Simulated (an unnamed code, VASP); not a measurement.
## ZnSe (Stilleite) in two plane-wave programs

Aim: how closely do two programs agree when they are given the same cell, functional and k mesh? Valence electrons are named where the data sets of a main pair hold unlike numbers.

Main program and level: unnamed code; plane waves, with VASP 6.6.1 beside it; band structure at PBE and single point at PBE.

### Step 1. The structure

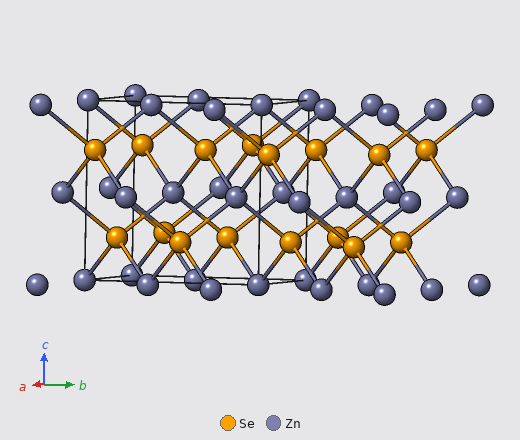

The cell as given, slightly off an axis (selenium orange, zinc blue). 2×2×1 cells are drawn. This picture shows the conventional cell, with its axes. Bonds to atoms that aren't drawn are left out. Some periodic images of atoms are drawn too.

### Step 2. VASP: band structure, PBE

Levels along a path test the potential and the projectors away from the mesh points.

Lines of VASP's logs that name or quote its potential files are left out.

INCAR reads:

```
SYSTEM = ZnSe
PREC = Accurate
ENCUT = 350
EDIFF = 1E-08
NELM = 100
ISMEAR = 0
SIGMA = 0.01
LREAL = .FALSE.
ALGO = Normal
GGA = PE
NBANDS = 15
LORBIT = 11
LWAVE = .TRUE.
LCHARG = .FALSE.
KPAR = 8
```

POSCAR reads:

```
ZnSe
1.0
    0.0000000000      2.8338000000      2.8338000000
    2.8338000000      0.0000000000      2.8338000000
    2.8338000000      2.8338000000      0.0000000000
Se Zn
1 1
Direct
    0.7500000000      0.7500000000      0.7500000000
    0.0000000000      0.0000000000      0.0000000000
```

KPOINTS reads:

```
Automatic mesh
0
Gamma
6 6 6
0 0 0
```

KPOINTS_OPT reads:

```
Line mode
12
Line-mode
Reciprocal
  0.00000000   0.00000000   0.00000000 GAMMA
  0.50000000   0.00000000   0.50000000 X

  0.50000000   0.00000000   0.50000000 X
  0.50000000   0.25000000   0.75000000 W

  0.50000000   0.25000000   0.75000000 W
  0.37500000   0.37500000   0.75000000 K

  0.37500000   0.37500000   0.75000000 K
  0.00000000   0.00000000   0.00000000 GAMMA

  0.00000000   0.00000000   0.00000000 GAMMA
  0.50000000   0.50000000   0.50000000 L

  0.50000000   0.50000000   0.50000000 L
  0.62500000   0.25000000   0.62500000 U

  0.62500000   0.25000000   0.62500000 U
  0.50000000   0.25000000   0.75000000 W

  0.50000000   0.25000000   0.75000000 W
  0.50000000   0.50000000   0.50000000 L

  0.50000000   0.50000000   0.50000000 L
  0.37500000   0.37500000   0.75000000 K

  0.62500000   0.25000000   0.62500000 U
  0.50000000   0.00000000   0.50000000 X
```

The projector-augmented-wave data sets are Se_GW and Zn_GW (PBE family, release 64).

Started as:

```
$ mpirun -np 8 vasp_std
```

Numbers of over 12 decimals in the logs are rounded to 6 here.

Log:

```text
[banner, memory and clock lines left out]
running    8 mpi-ranks, on    1 nodes
 distrk:  each k-point on    1 cores,    8 groups
 distr:  one band on    1 cores,    1 groups

 POSCAR found type information on POSCAR SeZn
 POSCAR found :  2 types and       2 ions
|                                                                             |
|           W    W    AA    RRRRR   N    N  II  N    N   GGGG   !!!           |
|           W    W   A  A   R    R  NN   N  II  NN   N  G    G  !!!           |
|           W    W  A    A  R    R  N N  N  II  N N  N  G       !!!           |
|           W WW W  AAAAAA  RRRRR   N  N N  II  N  N N  G  GGG   !            |
|           WW  WW  A    A  R   R   N   NN  II  N   NN  G    G                |
|           W    W  A    A  R    R  N    N  II  N    N   GGGG   !!!           |
|                                                                             |
|     For optimal performance we recommend to set                             |
|       NCORE = 2 up to number-of-cores-per-socket                            |
|     NCORE specifies how many cores store one orbital (NPAR=cpu/NCORE).      |
|     This setting can greatly improve the performance of VASP for DFT.       |
|     The default, NCORE=1 might be grossly inefficient on modern             |
|     multi-core architectures or massively parallel machines. Do your        |
|     Unfortunately you need to use the default for GW and RPA                |
|     calculations (for HF NCORE is supported but not extensively tested      |
|     yet).                                                                   |
|                                                                             |

 LDA part: xc-table for (Slater+PW92), standard interpolation
 POSCAR, INCAR and KPOINTS ok, starting setup
 FFT: planning ... GRIDC
 FFT: planning ... GRID_SOFT
 FFT: planning ... GRID
 WAVECAR not read
 entering main loop
       N       E                     dE             d eps       ncg     rms          rms(c)
DAV:   1     0.104981503117E+03    0.10498E+03   -0.69292E+03   501   0.152E+03
DAV:   2     0.123018523687E+00   -0.10486E+03   -0.97704E+02   529   0.274E+02
DAV:   3    -0.621335829866E+01   -0.63364E+01   -0.62981E+01   760   0.656E+01
DAV:   4    -0.631168397132E+01   -0.98326E-01   -0.98306E-01   559   0.682E+00
DAV:   5    -0.631358983919E+01   -0.19059E-02   -0.19058E-02   760   0.121E+00    0.251E+00
DAV:   6    -0.604404896277E+01    0.26954E+00   -0.68872E-01   733   0.501E+01    0.125E+00
DAV:   7    -0.601848827042E+01    0.25561E-01   -0.19305E-01   682   0.107E+01    0.579E-01
DAV:   8    -0.601660016449E+01    0.18881E-02   -0.88780E-03   769   0.352E+00    0.271E-01
DAV:   9    -0.601691882759E+01   -0.31866E-03   -0.23146E-03   741   0.491E-01    0.254E-02
DAV:  10    -0.601698379388E+01   -0.64966E-04   -0.99203E-05   732   0.207E-01    0.109E-02
DAV:  11    -0.601700176004E+01   -0.17966E-04   -0.29595E-05   543   0.673E-02    0.215E-03
DAV:  12    -0.601700259197E+01   -0.83193E-06   -0.94253E-07   652   0.111E-02    0.903E-04
DAV:  13    -0.601700288408E+01   -0.29212E-06   -0.21200E-07   571   0.303E-03    0.245E-04
DAV:  14    -0.601700288545E+01   -0.13652E-08   -0.96420E-09   493   0.231E-03
   1 F= -.60170029E+01 E0= -.60170029E+01  d E =-.105492E-71
 Start KPOINTS_OPT (optional k-point list driver)
k-point batch [1-16\120]
       N       E                     dE             ncg
DAV:   1     0.959260318494E+03   -0.43936E+04      488
DAV:   2    -0.743163884098E+03   -0.17024E+04      564
DAV:   3    -0.841926870323E+03   -0.98763E+02      706
DAV:   4    -0.843910646510E+03   -0.19838E+01      624
DAV:   5    -0.843973869713E+03   -0.63223E-01      737
DAV:   6    -0.843974357007E+03   -0.48729E-03      652
DAV:   7    -0.843974366145E+03   -0.91380E-05      744
DAV:   8    -0.843974366221E+03   -0.75921E-07      645
DAV:   9    -0.843974366222E+03   -0.15409E-08      527
[...]
k-point batch [113-120\120]
       N       E                     dE             ncg
DAV:   1     0.481752864563E+04   -0.41169E+04      240
DAV:   2     0.394767158612E+04   -0.86986E+03      268
DAV:   3     0.389427981925E+04   -0.53392E+02      387
DAV:   4     0.389357084861E+04   -0.70897E+00      290
DAV:   5     0.389354344634E+04   -0.27402E-01      402
DAV:   6     0.389354323256E+04   -0.21378E-03      290
DAV:   7     0.389354322496E+04   -0.75989E-05      380
DAV:   8     0.389354322490E+04   -0.64655E-07      318
DAV:   9     0.389354322489E+04   -0.31705E-08      276
 writing wavefunctions
```

From OUTCAR (step 2):

```text
ion  position               nearest neighbor table
   1  0.750  0.750  0.750-   2 2.45   2 2.45   2 2.45   2 2.45
   2  0.000  0.000  0.000-   1 2.45   1 2.45   1 2.45   1 2.45

  LATTYP: Found a face centered cubic cell.
 ALAT       =     5.6676000000

 Subroutine GETGRP returns: Found 24 space group operations
 (whereof 24 operations were pure point group operations)

The static configuration has the point symmetry T_d .

 Found     16 irreducible k-points:

   k-points           NKPTS =     16   k-points in BZ     NKDIM =     16   number of bands    NBANDS=     15

   dimension x,y,z NGX =    24 NGY =   24 NGZ =   24
   dimension x,y,z NGXF=    48 NGYF=   48 NGZF=   48

   ENCUT  =  350.0 eV  25.72 Ry    5.07 a.u.   6.11  6.11  6.11*2*pi/ulx,y,z

   NELECT =      18.0000    total number of electrons

 k-points in reciprocal lattice and weights: Automatic mesh
   0.00000000  0.00000000  0.00000000       0.005
   0.16666667  0.00000000  0.00000000       0.037
   0.33333333  0.00000000  0.00000000       0.037
   0.50000000  0.00000000  0.00000000       0.019
   0.16666667  0.16666667  0.00000000       0.028
   0.33333333  0.16666667  0.00000000       0.111
   0.50000000  0.16666667  0.00000000       0.111
  -0.33333333  0.16666667  0.00000000       0.111
  -0.16666667  0.16666667  0.00000000       0.056
[...]
-0.33333333  0.33333333  0.16666667       0.111
  -0.33333333  0.50000000  0.16666667       0.056

 average (electrostatic) potential at core
       1 -54.9361       2 -65.3317

 E-fermi :   2.7736

 k-point     1 :       0.0000    0.0000    0.0000
  band No.  band energies     occupation
    ...
      5      -3.5234      2.00000
      6      -3.5234      2.00000
      7       2.6486      2.00000
      8       2.6486      2.00000
      9       2.6486      2.00000
     10       3.9253      0.00000
     11       8.4461      0.00000
     12       8.4461      0.00000
     13       8.4461      0.00000
     14      12.5718      0.00000
    ...

 k-point     2 :       0.1667    0.0000    0.0000
  band No.  band energies     occupation
    ...
      5      -3.5251      2.00000
      6      -3.5251      2.00000
      7       0.7414      2.00000
      8       2.3959      2.00000
      9       2.3959      2.00000
     10       5.1896      0.00000
     11       8.5157      0.00000
     12       8.8478      0.00000
     13       8.8479      0.00000
     14      13.1028      0.00000
    ...

 k-point     3 :       0.3333    0.0000    0.0000
  band No.  band energies     occupation
    ...
      5      -3.5167      2.00000
      6      -3.5167      2.00000
      7      -1.4092      2.00000
      8       1.9681      2.00000
      9       1.9681      2.00000
     10       5.3204      0.00000
     11       9.1198      0.00000
     12       9.1198      0.00000
     13      10.2109      0.00000
     14      13.0628      0.00000
    ...

  Total        0.5968508      0.5968508      0.5968508      0.0000000     -0.0000000      0.0000000
  in kB       21.0106146     21.0106146     21.0106146      0.0000000     -0.0000000      0.0000000
  external PRESSURE =      21.0106146 kB  Pullay stress =       0.0000000 kB

  energy-cutoff  :      350.00
  volume of cell :       45.51
      direct lattice vectors                 reciprocal lattice vectors
     0.000000000  2.833800000  2.833800000    -0.176441527  0.176441527  0.176441527
     2.833800000  0.000000000  2.833800000     0.176441527 -0.176441527  0.176441527
     2.833800000  2.833800000  0.000000000     0.176441527  0.176441527 -0.176441527

 POSITION                                       TOTAL-FORCE (eV/Angst)
 -----------------------------------------------------------------------------------
      4.25070      4.25070      4.25070        -0.000000     -0.000000     -0.000000
      0.00000      0.00000      0.00000         0.000000      0.000000      0.000000
 -----------------------------------------------------------------------------------
    total drift:                                0.000001      0.000001     -0.000000

  FREE ENERGIE OF THE ION-ELECTRON SYSTEM (eV)
  ---------------------------------------------------
  free  energy   TOTEN  =        -6.0170028854 eV

  energy  without entropy=       -6.0170028854  energy(sigma->0) =       -6.01700289

 total charge
# of ion       s       p       d       tot
------------------------------------------
    1        1.423   2.387   0.030   3.840
    2        0.513   0.436   9.761  10.711
--------------------------------------------------
tot          1.936   2.823   9.791  14.550

[... 3 further parts left out ...]
```

The run ends at a pressure of 2.10 GPa.

### Step 3. The unnamed code: band structure, PBE

The unnamed code runs on its default PAW (the set named soft_2) files.

The same cell, functional, mesh and smearing now go to the unnamed code, which takes its cutoff from its data sets.

input.yaml reads:

```yaml
crystal:
  lattice:
    - [0.0, 2.8338, 2.8338]
    - [2.8338, 0.0, 2.8338]
    - [2.8338, 2.8338, 0.0]
  atoms:
    - { symbol: Se, position: [0.75, 0.75, 0.75] }
    - { symbol: Zn, position: [0.0, 0.0, 0.0] }
hamiltonian:
  xc: pbe
  pseudopotentials: { kind: paw }
kpoints:
  mp_grid: { grid: [6, 6, 6] }
  band_path:
    path:
      - [0.0, 0.0, 0.0]
      - [0.18182, 0.0, 0.18182]
      - [0.36364, 0.0, 0.36364]
      - [0.5, 0.0, 0.5]
      - [0.5, 0.09091, 0.59091]
      - [0.5, 0.18182, 0.68182]
      - [0.5, 0.25, 0.75]
      - [0.45455, 0.29545, 0.75]
      - [0.40909, 0.34091, 0.75]
      - [0.375, 0.375, 0.75]
      - [0.20455, 0.20455, 0.40909]
      - [0.06818, 0.06818, 0.13636]
      - [0.04545, 0.04545, 0.04545]
      - [0.22727, 0.22727, 0.22727]
      - [0.40909, 0.40909, 0.40909]
      - [0.51136, 0.47727, 0.51136]
      - [0.55682, 0.38636, 0.55682]
      - [0.60227, 0.29545, 0.60227]
      - [0.61364, 0.25, 0.63636]
      - [0.56818, 0.25, 0.68182]
      - [0.51136, 0.25, 0.73864]
      - [0.5, 0.29545, 0.70455]
      - [0.5, 0.38636, 0.61364]
      - [0.5, 0.47727, 0.52273]
      - [0.47727, 0.47727, 0.54545]
      - [0.43182, 0.43182, 0.63636]
      - [0.38636, 0.38636, 0.72727]
      - [0.60227, 0.20455, 0.60227]
      - [0.55682, 0.11364, 0.55682]
      - [0.5, 0.0, 0.5]
    npoints: 1
scf:
  occupations: { method: gaussian, width: 0.01 }
  n_extra_bands: 7
output:
  forces: true
  stress: true
  eigenvalues: true
```

Started as:

```
$ dft run input.yaml --threads 2 --pin off --max-ram 4608MiB --backend cpu --events-out ev --progress --plain --runs-dir out
```

Log:

```text
scf.n_extra_bands = 7 over 14 filled bands (N_el = 28.0): the run solves 21 bands
Engine: dft, aarch64-unknown-linux-gnu
Pseudopotentials: kind: paw
Pseudopotential: Se, paw, valence charge 16, recommended cutoff 420 eV (normal), Se.paw
Pseudopotential: Zn, paw, valence charge 12, recommended cutoff 420 eV (normal), Zn.paw
Functional definition: PBE
  parameter kappa = 0.804
  parameter beta = 0.066725
  exchange = pbe_x(kappa = kappa, mu = beta*pi^2/3)
  correlation = pbe_c(beta = beta)
Crystal: 2 atoms, lattice volume = 45.513 Å³
Basis set: ecut = 420 eV, 893 PW (Γ), exchange–correlation on 54×54×54 points (8 copies of the dense FFT grid, shifted against one another)
Bands: 21, of which v1, the nominal top of the filled ones, is band 14 counted from 1 (13 counted from 0)
Symmetry: 24 space group operations
Space group: F-43m (ITA 216), of the structure as read, at distance tolerance 3.6e-5 Å
k-points: 16 of 216 (time reversal used)
Non-local potential: Se, projectors of the file, l = 0: 2, l = 1: 2, l = 2: 3, l = 3: 1
Non-local potential: Zn, projectors of the file, l = 0: 2, l = 1: 2, l = 2: 3, l = 3: 1
PAW form: soft (Blöchl's): semilocal exchange-correlation on the pseudo side does not see the compensation charge
PAW one-centre angular grid: Se, 590 points (default); XC on 64 Gauss nodes
PAW one-centre angular grid: Zn, 590 points (default); XC on 64 Gauss nodes
Initial density: superposition of atomic densities (neutral atoms: chi_scale 0, normalization atom), corrected by the library's trained network
Initial wavefunctions: pseudopotential atomic-orbital guess
Functional: x = pbe(κ = 0.804, μ = 0.219515), c = pbe(β = 0.066725)
SCF iter   1: F=—  HF=-8789.521124 eV  |F-HF|=—  |Δ(HF+E_count)|=         —  Δρ=6.46e-4  dr2=2.67e-4  ethr=1.77e-3  ⟨swp⟩=6.0  Hψ=1713  notcnv=0
preconditioner: auto → none  [insulator: Δε(μ)=1.281 eV  Ē_g=14.434 eV  σ=0.010 eV  W_gap=1.00  n_scr=14 (ndim 8)  ℏωp=23.4 eV  f_vac=0.121  D(μ)=0.00/eV (n_scr^D=0)  ε∞_Penn≈3.6]
SCF iter   2: F=—  HF=-8789.521068 eV  |F-HF|=—  |Δ(HF+E_count)|=   5.54e-5  Δρ=4.04e-4  dr2=3.88e-5  ethr=9.53e-7  ⟨swp⟩=2.1  Hψ=760  notcnv=0  defer=39
SCF iter   3: F=—  HF=-8789.521077 eV  |F-HF|=—  |Δ(HF+E_count)|=   8.60e-6  Δρ=1.72e-4  dr2=7.23e-6  ethr=1.39e-7  ⟨swp⟩=2.0  Hψ=467  notcnv=0  defer=39
SCF iter   4: F=—  HF=-8789.521078 eV  |F-HF|=—  |Δ(HF+E_count)|=   1.25e-6  Δρ=6.92e-5  dr2=7.31e-7  ethr=2.58e-8  ⟨swp⟩=2.0  Hψ=425  notcnv=0  defer=39
SCF iter   5: F=—  HF=-8789.521081 eV  |F-HF|=—  |Δ(HF+E_count)|=   3.01e-6  Δρ=2.03e-5  dr2=1.98e-7  ethr=2.61e-9  ⟨swp⟩=2.0  Hψ=521  notcnv=0  defer=39
SCF iter   6: F=-8789.521081 eV  HF=-8789.521081 eV  |F-HF|=1.04e-8  |Δ(HF+E_count)|=   2.27e-7  Δρ=3.32e-6  dr2=3.51e-9  ethr=3.57e-10  ⟨swp⟩=7.8  Hψ=1531  notcnv=0
SCF 1 converged in 6 iterations: F = -8789.521081 eV  dr2 = 3.51e-9
  greatest PAW one-centre occupation: 1.000 electrons in one spin orbital (limit 2), on the Se atom at site 0 (counted from 0), in its partial waves of l = 2
NSCF: frozen V_eff on 30 k-points
SCF converged after 6 iterations
Free energy (F): -8789.521081 eV
Harris-Foulkes:  -8789.521081 eV  (|F-HF|=1.04e-8)
Internal energy: -8789.521081 eV  (E = F + TS)
E sigma→0 (E₀):  -8789.521081 eV
Fermi energy:    7.425224 eV
--- Per-component energies (eV) ---
  E_band       = -381.336298
  E_kinetic    = 250.174479
  E_local      = -4391.044298  (includes V_loc(G=0)·N_el)
  E_nonlocal   = 18.364473
  E_hartree    = 2034.796049
  E_xc         = -241.519258
  E_vxc        = -150.313885  (∫ρ·V_xc dr)
  E_paw        = -3739.348792  (= ΣΔE_a)
  E_vpaw       = -178.108223  (= ΣTr[D̂ρ^β])
  E_aug_tail   = -0.000889  (compensation charges beyond the density's cutoff)
  E_ewald      = -2720.942845
  E_smearing   = -0.000000  (= −TS)
  E_closure    = -0.000000  (closes the sum)
  Σ components = -8789.521081   (vs F -8789.521081, Δ=0.00e0)
--- Forces (eV/Å), atoms counted from 1 ---
  atom   1  Se     0.00000000    -0.00000000     0.00000000
  atom   2  Zn    -0.00000000    -0.00000000    -0.00000000
  max |Σ_I F_I| component: 1.85e-16 eV/Å
--- Stress (GPa, compression-positive) ---
        2.126327      -0.000000      -0.000000
       -0.000000       2.126327       0.000000
       -0.000000       0.000000       2.126327
  P = ⅓ Tr σ = 2.1263 GPa (21.263 kbar)
--- Band table (eV; the first three rows and the last of 16) ---
  k-point 0: bands = [... 10 lower, 0.6109, 6.7818, 6.7818, 6.7818, 8.0685, 12.5901, 12.5901, 12.5901, ... 3 higher]
  k-point 1: bands = [... 10 lower, 0.6092, 4.8772, 6.5293, 6.5293, 9.3310, 12.6563, 12.9923, 12.9923, ... 3 higher]
  k-point 2: bands = [... 10 lower, 0.6174, 2.7261, 6.1016, 6.1016, 9.4621, 13.2644, 13.2644, 14.3490, ... 3 higher]
  k-point 15: bands = [... 10 lower, 0.8814, 2.0780, 4.1580, 4.2294, 11.2516, 11.5899, 15.0497, 15.3873, ... 3 higher]
```

Run time: 3.2 s. Hardware: 2 threads of Arm Neoverse N1, shared host; peak memory 0.29 GiB; 5.8 s of CPU time.

The column dr2 measures how far the density is from self-consistency, as an energy; F and HF (Harris–Foulkes) agree once it is small.

(Continued in part 2 of 2.)

[Lines on the potential files, build, host, timing and source positions are cut from VASP's logs without a mark.]

[Logs are printed without paths, hosts, clocks, repeated set-up lines and the standing remarks that a program may print on its own settings, such as how far it seeks lower states.]

[Hosts, paths, dates, database ids (printed as entryN), source tags and the programs' standing remarks are cut or masked in the printed files.]
